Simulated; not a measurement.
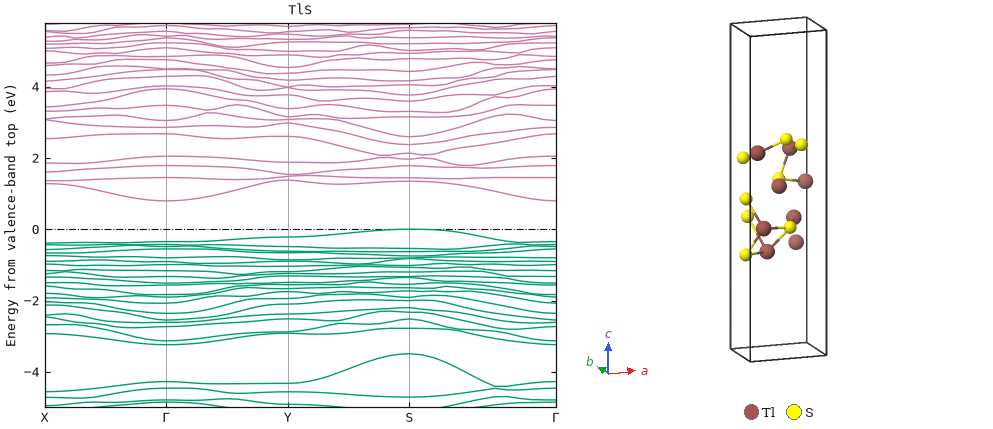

Band structure, beside the structure. Energies are counted from the top of the valence band.

Structure: a (101) slab cut from TlS (I4/mcm), ended by S above and Tl below, 16 atoms in the cell; a = 6.64 Å, b = 6.64 Å, c = 25.09 Å, α = 90.00°, β = 90.00°, γ = 74.01°.

Method: DFT PBE, scalar-relativistic, plane waves, PAW, no spin polarisation, 4×4×1 k mesh, 420 eV cutoff, Gaussian smearing of 0.05 eV.

> Metal, semiconductor or insulator, and what is the gap?

The material is gapped. The gap along this path is 0.79 eV and indirect, from the valence-band top at S to the conduction-band bottom at Γ; the smallest direct gap is 1.14 eV, at Γ.

> How much do the top valence band and the lowest conduction band disperse along the path?

The top valence band spans 0.4 eV and the lowest conduction band 0.6 eV.

> How many bands meet at the valence-band top?

The top valence level at S is a single band, not degenerate (spin aside).

> What are the direct gaps at Γ, Y and S?

The direct gaps are 1.14 eV at Γ, 1.60 eV at Y and 1.35 eV at S.

Spin-orbit coupling is left out, which matters for Tl.

Timing: the PBE single point behind this (16 atoms in its input) took 5.5 min (wall time) on 4 threads of Arm Neoverse V2, with a peak memory of 4.9 GiB. Command: `dft run input.yaml --threads 4 --pin off --max-ram 10240MiB --backend cpu --events-out ev --progress --plain --runs-dir out`. The host was shared with other jobs. The program was a development build.
